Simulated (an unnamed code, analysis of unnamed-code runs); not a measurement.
# Can an added hole hop between O atoms in BaTiO3 (Amm2)?

Aim: the energy barrier that a trapped hole meets when it moves from one O atom to another one nearby in BaTiO3 (Amm2). The model is a cell of 60 host atoms.

Calculated with the unnamed code; plane-wave PAW DFT, PBEsol+U; relaxation of all atoms of a supercell at fixed charge in a uniform background; PAW set soft_1.

## (1) Set-up

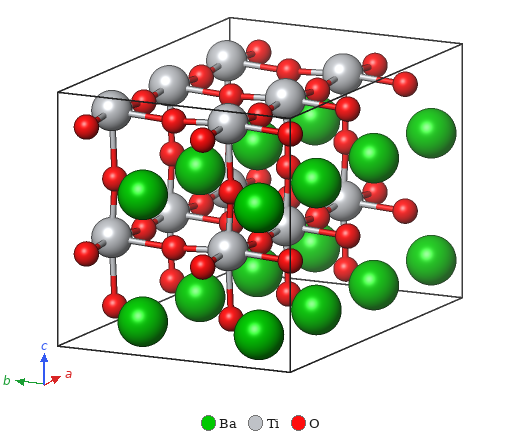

The starting structure, seen from a free direction (barium green, titanium light grey, oxygen red). Some periodic images of atoms are drawn too.

The cell holds 60 atoms: 12 Ba, 12 Ti and 36 O. Its edges and angles: a = 11.850 Å, b = 8.016 Å, c = 8.016 Å, α = 89.8°, β = 90.0°, γ = 90.0°. It derives from BaTiO3 (space group Amm2). Nearest the centre at fractional (0.500, 0.368, 0.868): Ti27 at 1.25 Å, O28 at 1.39 Å, O29 at 1.39 Å, O50 at 2.43 Å, O30 at 2.43 Å, Ba51 at 2.49 Å, Ba31 at 2.49 Å, O39 at 3.18 Å.

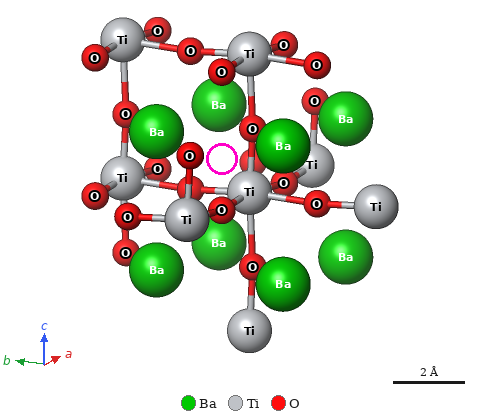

The atoms within 5 Å of the centre. A ring marks the centre wherever it is empty.

Hubbard terms: O p 6.0 eV. They were chosen, not fitted, to curb self-interaction in the shells named, the trial site's among them. The two sites are O28 and O29. The cell's shortest repeat is 8.0 Å.

## (2) The cell without the carrier

The neutral cell is relaxed first, from small random displacements, so that bond lengths and moments with the carrier can be set beside those of a relaxed cell without it.

Input file neutral.relax/input.yaml:

```yaml
crystal:
  lattice:
    - [11.85024361, 0.0, 0.0]
    - [0.0, 5.65789993, 5.67831902]
    - [0.0, -5.65789993, 5.67831902]
  atoms:
    - { symbol: Ba, position: [0.0, 0.001857, 0.001857] }
    - { symbol: Ti, position: [0.166667, 0.258241, 0.258241] }
    - { symbol: O, position: [0.166667, 0.490696, 0.245152] }
    - { symbol: O, position: [0.166667, 0.245152, 0.490696] }
    - { symbol: O, position: [0.0, 0.244004, 0.244004] }
    - { symbol: Ba, position: [0.0, 0.001857, 0.501857] }
    - { symbol: Ti, position: [0.166667, 0.258241, 0.758241] }
    - { symbol: O, position: [0.166667, 0.490696, 0.745152] }
    - { symbol: O, position: [0.166667, 0.245152, 0.990696] }
    - { symbol: O, position: [0.0, 0.244004, 0.744004] }
    - { symbol: Ba, position: [0.0, 0.501857, 0.001857] }
    - { symbol: Ti, position: [0.166667, 0.758241, 0.258241] }
    - { symbol: O, position: [0.166667, 0.990696, 0.245152] }
    - { symbol: O, position: [0.166667, 0.745152, 0.490696] }
    - { symbol: O, position: [0.0, 0.744004, 0.244004] }
    - { symbol: Ba, position: [0.0, 0.501857, 0.501857] }
    - { symbol: Ti, position: [0.166667, 0.758241, 0.758241] }
    - { symbol: O, position: [0.166667, 0.990696, 0.745152] }
    - { symbol: O, position: [0.166667, 0.745152, 0.990696] }
    - { symbol: O, position: [0.0, 0.744004, 0.744004] }
    - { symbol: Ba, position: [0.333333, 0.001857, 0.001857] }
    - { symbol: Ti, position: [0.5, 0.258241, 0.258241] }
    - { symbol: O, position: [0.5, 0.490696, 0.245152] }
    - { symbol: O, position: [0.5, 0.245152, 0.490696] }
    - { symbol: O, position: [0.333333, 0.244004, 0.244004] }
    - { symbol: Ba, position: [0.333333, 0.001857, 0.501857] }
    - { symbol: Ti, position: [0.5, 0.258241, 0.758241] }
    - { symbol: O, position: [0.5, 0.490696, 0.745152] }
    - { symbol: O, position: [0.5, 0.245152, 0.990696] }
    - { symbol: O, position: [0.333333, 0.244004, 0.744004] }
    - { symbol: Ba, position: [0.333333, 0.501857, 0.001857] }
    - { symbol: Ti, position: [0.5, 0.758241, 0.258241] }
    - { symbol: O, position: [0.5, 0.990696, 0.245152] }
    - { symbol: O, position: [0.5, 0.745152, 0.490696] }
    - { symbol: O, position: [0.333333, 0.744004, 0.244004] }
    - { symbol: Ba, position: [0.333333, 0.501857, 0.501857] }
    - { symbol: Ti, position: [0.5, 0.758241, 0.758241] }
    - { symbol: O, position: [0.5, 0.990696, 0.745152] }
    - { symbol: O, position: [0.5, 0.745152, 0.990696] }
    - { symbol: O, position: [0.333333, 0.744004, 0.744004] }
    - { symbol: Ba, position: [0.666667, 0.001857, 0.001857] }
    - { symbol: Ti, position: [0.833333, 0.258241, 0.258241] }
    - { symbol: O, position: [0.833333, 0.490696, 0.245152] }
    - { symbol: O, position: [0.833333, 0.245152, 0.490696] }
    - { symbol: O, position: [0.666667, 0.244004, 0.244004] }
    - { symbol: Ba, position: [0.666667, 0.001857, 0.501857] }
    - { symbol: Ti, position: [0.833333, 0.258241, 0.758241] }
    - { symbol: O, position: [0.833333, 0.490696, 0.745152] }
    - { symbol: O, position: [0.833333, 0.245152, 0.990696] }
    - { symbol: O, position: [0.666667, 0.244004, 0.744004] }
    - { symbol: Ba, position: [0.666667, 0.501857, 0.001857] }
    - { symbol: Ti, position: [0.833333, 0.758241, 0.258241] }
    - { symbol: O, position: [0.833333, 0.990696, 0.245152] }
    - { symbol: O, position: [0.833333, 0.745152, 0.490696] }
    - { symbol: O, position: [0.666667, 0.744004, 0.244004] }
    - { symbol: Ba, position: [0.666667, 0.501857, 0.501857] }
    - { symbol: Ti, position: [0.833333, 0.758241, 0.758241] }
    - { symbol: O, position: [0.833333, 0.990696, 0.745152] }
    - { symbol: O, position: [0.833333, 0.745152, 0.990696] }
    - { symbol: O, position: [0.666667, 0.744004, 0.744004] }
basis:
  ecutwfc: 420
  xc_grid: 2
hamiltonian:
  xc: pbesol
  hubbard:
    sites: [{ species: O, l: p, u_eff: 6.0 }]
    projectors: ortho-atomic
  pseudopotentials: { kind: paw, paw: { folder: soft_1 }, xc_functional: pbe }
kpoints:
  mp_grid: { grid: [1, 1, 1] }
scf:
  occupations: { method: fermi_dirac, width: 0.01 }
  max_iter: 120
  lower_state_search: "off"
output:
  forces: true
relax:
  f_tol: 0.02
  max_steps: 70
  random_displacement: { amplitude: 0.04, seed: 4489 }
checkpoint:
  write: "../neutral.relax.run"
  compress: false
  write_wavefunctions: true
  write_every: 100000
```

Command:

```bash
dft run input.yaml --threads 8 --pin off --max-ram 18841MiB --backend cpu --events-out ev --progress --plain --runs-dir out
```

Numbers of over 12 decimals in the logs are rounded to 6 here.

The log of the run:

```text
[... repeated set-up lines and file paths are left out, and long positions are rounded to six places ...]
Engine: dft, aarch64-unknown-linux-gnu
Pseudopotentials: kind: paw
Pseudopotential: Ba, paw, valence charge 10, recommended cutoff 420 eV (normal), soft_1/Ba.paw
Pseudopotential: Ti, paw, valence charge 12, recommended cutoff 420 eV (normal), soft_1/Ti.paw
Pseudopotential: O, paw, valence charge 6, recommended cutoff 420 eV (normal), soft_1/O.paw
Functional definition: PBEsol
  exchange = pbesol_x
  correlation = pbesol_c
Crystal: 60 atoms, lattice volume = 761.434 Å³
Basis set: ecut = 420 eV, 14847 PW (Γ), exchange–correlation on 160×108×108 points (8 copies of the dense FFT grid, shifted against one another)
Bands: 300, of which v1, the nominal top of the filled ones, is band 240 counted from 1 (239 counted from 0)
Symmetry: 1 space group operations
k-points: 1
Non-local potential: Ba, projectors of the file, l = 0: 3, l = 1: 2, l = 2: 2, l = 3: 2
Non-local potential: Ti, projectors of the file, l = 0: 3, l = 1: 2, l = 2: 3, l = 3: 1
Non-local potential: O, projectors of the file, l = 0: 2, l = 1: 2, l = 2: 1
PAW form: soft (Blöchl's): semilocal exchange-correlation on the pseudo side does not see the compensation charge
PAW frozen core: Ba, regenerated for the run's functional, and the local potential with it (the file was generated under x = pbe(κ = 0.804, μ = 0.219515), c = pbe(β = 0.066725))
PAW frozen core: Ti, regenerated for the run's functional, and the local potential with it (the file was generated under x = pbe(κ = 0.804, μ = 0.219515), c = pbe(β = 0.066725))
[...]
atom  24  O      0.01029837     0.00012320     0.00472103
  [... 2 atoms left out ...]
  atom  27  Ti    -0.00236948    -0.00038196     0.00075014
  atom  28  O      0.00929457     0.00043526     0.00576665
  atom  29  O      0.00856889    -0.00245306     0.00722102
  atom  30  O     -0.01431991    -0.00092523    -0.00931129
  atom  31  Ba     0.00172838    -0.00017177    -0.00359731
  [... 6 atoms left out ...]
  atom  38  O      0.00793521    -0.00035198     0.00680935
  atom  39  O      0.01056568     0.00066906     0.00585621
  [... 10 atoms left out ...]
  atom  50  O     -0.01269305    -0.00141163    -0.00805030
  atom  51  Ba     0.00117161     0.00031507    -0.00286241
  [... 9 atoms left out ...]
  max |Σ_I F_I| component: 1.34e-4 eV/Å
--- Band table (eV) ---
  k-point 0: bands = ["-47.0873", "-47.0872", "-47.0686", "-47.0638", [... 292 left out ...] "16.3910", "16.4847", "16.4850", "16.4854"]
Occupation matrices written to <dir>
--- Relaxed structure (6 steps of the walk, 5 accepted, 0 SCFs on fresh bases) ---
  F+E_penalty+E_count = -120249.12160058 eV   max|allowed force component| = 1.603e-2 eV/Å
  atoms:
    - { symbol: Ba, position: [0.003345, 0.004572, 0.004151] }
    - { symbol: Ti, position: [0.173700, 0.260349, 0.260070] }
    [... 21 atoms left out ...]
    - { symbol: O, position: [0.496311, 0.240182, 0.490084] }
    [... 2 atoms left out ...]
    - { symbol: Ti, position: [0.507013, 0.260429, 0.760001] }
    - { symbol: O, position: [0.496329, 0.490472, 0.739800] }
    - { symbol: O, position: [0.496343, 0.240235, 0.990038] }
    - { symbol: O, position: [0.329613, 0.245234, 0.744782] }
    - { symbol: Ba, position: [0.336652, 0.504477, 0.004175] }
    [... 6 atoms left out ...]
    - { symbol: O, position: [0.496343, 0.990408, 0.739828] }
    - { symbol: O, position: [0.496310, 0.740159, 0.990099] }
    [... 10 atoms left out ...]
    - { symbol: O, position: [0.662923, 0.245231, 0.744776] }
    - { symbol: Ba, position: [0.670003, 0.504487, 0.004170] }
    [... 9 atoms left out ...]
[key lines of the parts left out:]
SCF converged after 10 iterations
Free energy (F): -120249.121601 eV
Fermi energy:    10.159444 eV
```

Elapsed: 22 s, on 8 threads of Arm Neoverse V2, shared host; peak memory 1.1 GiB.

The largest displacement from an ideal site is 0.088 Å. The cell has lost symmetry on the way: at this sampling the host distorts without any carrier, the carrier can change that, and the distances below mix its own distortion with the host's.

(Part 1 of 3 ends here.)

[Logs are printed without paths, hosts, clocks, repeated set-up lines and the standing remarks that a program may print on its own settings, such as how far it seeks lower states.]

[Hosts, paths, dates, database ids (printed as entryN), source tags and the programs' standing remarks are cut or masked in the printed files.]
